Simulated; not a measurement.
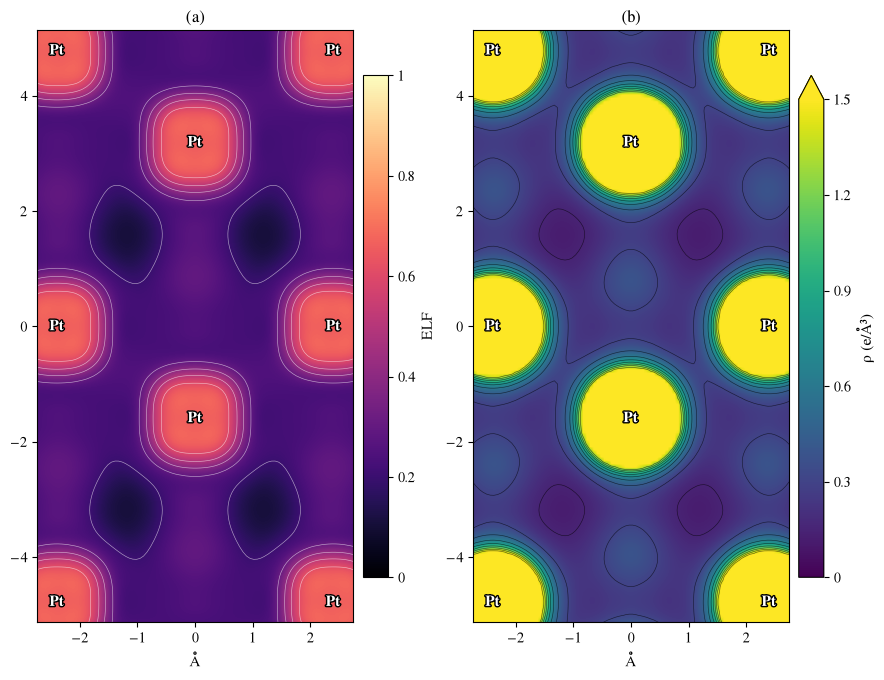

Figure. Pt. (a) ELF; (b) valence electron density on the (110) plane of the conventional cell.

Space group P6₃/mmc; a structure from a database of computed crystals, not necessarily the ambient phase.

These are results of DFT r2SCAN, plane waves, PAW, not measurements.

Core electrons are frozen (PAW), and the valence fields are smoothed inside the atomic spheres.

Q: What do the fields say about this system?

A:
- The section cuts through Pt sites.
- Pt–Pt (2.88 Å): the density is about 0.31 e/Å³ at the midpoint; the ELF is about 0.25 at the midpoint; no localised pair shows between them.
- Between the atoms the lowest density in this plane is 0.12 e/Å³.
- The features right at Pt lie inside the PAW spheres, where the map follows smoothed inner orbitals and isn't to be read closely.

Q: Does the calculation give a band gap?

A: It is gapless in this calculation (a metal or semimetal).

Time and hardware: the run behind this (2 atoms in its input) took 4.4 s on one thread of AMD EPYC 7R43 (Zen 3). The host was shared, and the program was a development build.
